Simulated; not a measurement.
Atomic calculation for Xe⁴⁺

The Xe⁴⁺ ion in the configuration [Kr] 4d10 5s2 5p2 (5p1/2: 1, 5p3/2: 1). Computed at this level: Dirac Kohn-Sham, relativistic LDA (MacDonald-Vosko exchange, VWN5 correlation), spin-unpolarised, spherical densities, finite nucleus (the in-house radial solver).

**Input file**
```
Z 54
configuration [Kr] 4d10 5s2 5p1 5p1
relativity Dirac
functional lda_x_rel,vwn5
spin unpolarised
j_filling energy
nucleus finite rms 4.7859 fm
c 137.035999084
```

Energies in input and log are in hartree, lengths in bohr (the nuclear radius in fm).

Hardware: 1 CPU thread, shared host.

**Output**
```
1s1/2   1   2.0000       -1256.37490295
2s1/2   1   2.0000        -197.21732360
2p1/2   1   2.0000        -185.65281603
2p3/2   1   4.0000        -173.83901541
3s1/2   1   2.0000         -41.72926026
3p1/2   1   2.0000         -36.87628293
3p3/2   1   4.0000         -34.63114231
3d3/2   1   4.0000         -26.01486033
3d5/2   1   6.0000         -25.53784764
4s1/2   1   2.0000          -8.93095634
4p1/2   1   2.0000          -7.20436952
4p3/2   1   4.0000          -6.75053783
4d3/2   1   4.0000          -3.93808731
4d5/2   1   6.0000          -3.86393620
5s1/2   1   2.0000          -2.27752359
5p1/2   1   1.0000          -1.81524852
5p3/2   1   1.0000          -1.74513680
Etot -7429.2409178149255
Ekin 7869.174303270508
Encl -17974.902838909074
Eh 2845.1022671308087
Exc -168.61464930716926
err 8.145676859044924e-10
it 14
```

**Orbitals**

| orbital | occupation | energy (eV) | ⟨r⟩ (bohr) | outer maximum (bohr) |
| --- | --- | --- | --- | --- |
| 1s | 2 | −34187.7 | 0.02676 | 0.0172 |
| 2s | 2 | −5366.6 | 0.1145 | 0.0974 |
| 2p1/2 | 2 | −5051.9 | 0.09643 | 0.0745 |
| 2p3/2 | 4 | −4730.4 | 0.1022 | 0.0794 |
| 3s | 2 | −1135.5 | 0.3071 | 0.280 |
| 3p1/2 | 2 | −1003.5 | 0.2969 | 0.266 |
| 3p3/2 | 4 | −942.361 | 0.3085 | 0.277 |
| 3d3/2 | 4 | −707.900 | 0.2790 | 0.224 |
| 3d5/2 | 6 | −694.920 | 0.2827 | 0.227 |
| 4s | 2 | −243.024 | 0.7173 | 0.662 |
| 4p1/2 | 2 | −196.041 | 0.7454 | 0.677 |
| 4p3/2 | 4 | −183.691 | 0.7733 | 0.701 |
| 4d3/2 | 4 | −107.161 | 0.8646 | 0.742 |
| 4d5/2 | 6 | −105.143 | 0.8751 | 0.751 |
| 5s | 2 | −61.975 | 1.708 | 1.56 |
| 5p1/2 | 1 | −49.395 | 1.893 | 1.71 |
| 5p3/2 | 1 | −47.488 | 1.955 | 1.78 |

**Slater integrals of the outer shells (hartree)**

```
       integral   value
F0(5p3/2,5p3/2)  0.4597
F2(5p3/2,5p3/2)  0.2508
F0(5p3/2,5p1/2)  0.4670
F2(5p3/2,5p1/2)  0.2543
G0(5p3/2,5p1/2)  0.4645
G2(5p3/2,5p1/2)  0.2536
F0(5p3/2,5s1/2)  0.4885
G1(5p3/2,5s1/2)  0.3269
F0(5p3/2,4d5/2)  0.5684
F2(5p3/2,4d5/2)  0.1694
G1(5p3/2,4d5/2)  0.0524
G3(5p3/2,4d5/2)  0.0502
F0(5p1/2,5p1/2)  0.4748
F2(5p1/2,5p1/2)  0.2587
```

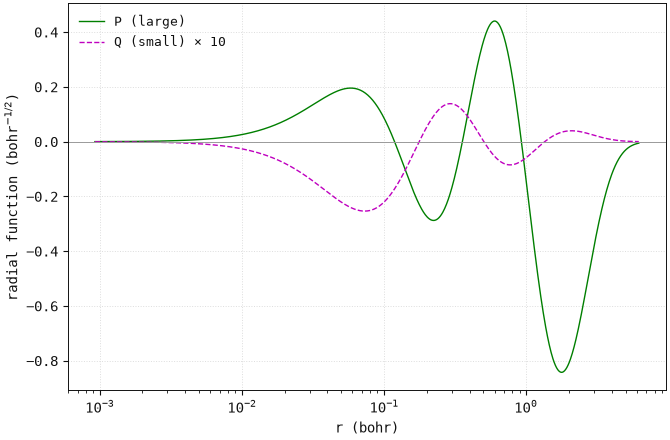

Figure 1. The large and small radial components of one occupied spinor. It is 5p3/2. The spinor has κ = −2: the large component has l = 1 and 3 radial nodes (r = 0.119, 0.356 and 0.926 bohr), the small one has l = 2. The small component carries 0.013 % of the norm; ⟨r⟩ = 1.96 bohr and the eigenvalue is −47.5 eV. The nodes of P give n − l − 1 and its extent picks the shell; Q has as many nodes as P for κ < 0 and one more for κ > 0.

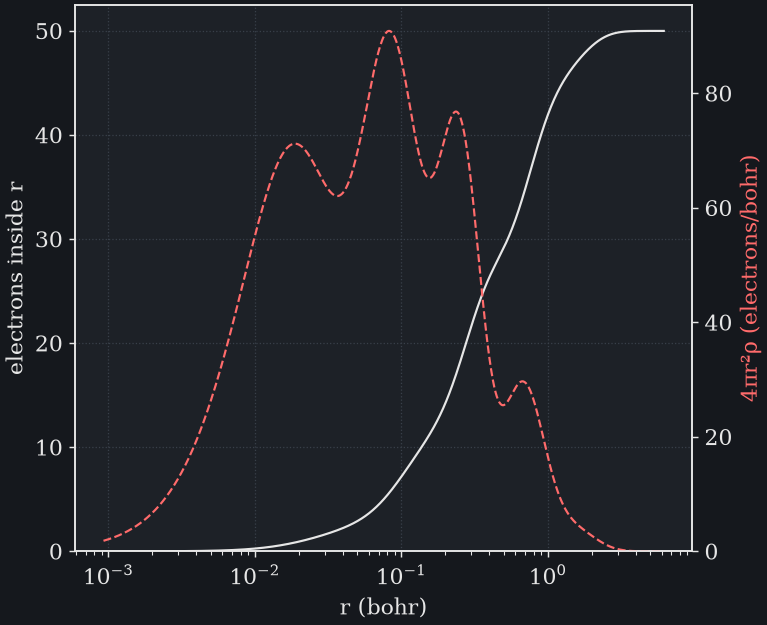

Figure 2. The number of electrons inside radius r (solid) and the radial density 4πr²ρ (dashed). The count levels off at 50 electrons. Half of them lie within 0.364 bohr, 90 % within 1.26 bohr and 99 % within 2.52 bohr. The radial density has minima at 0.0365, 0.155 and 0.495 bohr, where the count stands at 2.0, 11.2 and 29.0; these part the shells that the density resolves.

**Results in brief**

- outcome: converged
- total energy: −7429.2409 hartree
- kinetic energy: 7869.1743 hartree
- electron–nucleus energy: −17974.9028 hartree
- Hartree energy: 2845.1023 hartree
- exchange–correlation energy: −168.614649 hartree
- radius at density 0.001 e/bohr³: 3.41 bohr
- SCF iterations: 14

Cost: the run behind this took 0.13 s on one thread (processor not recorded).
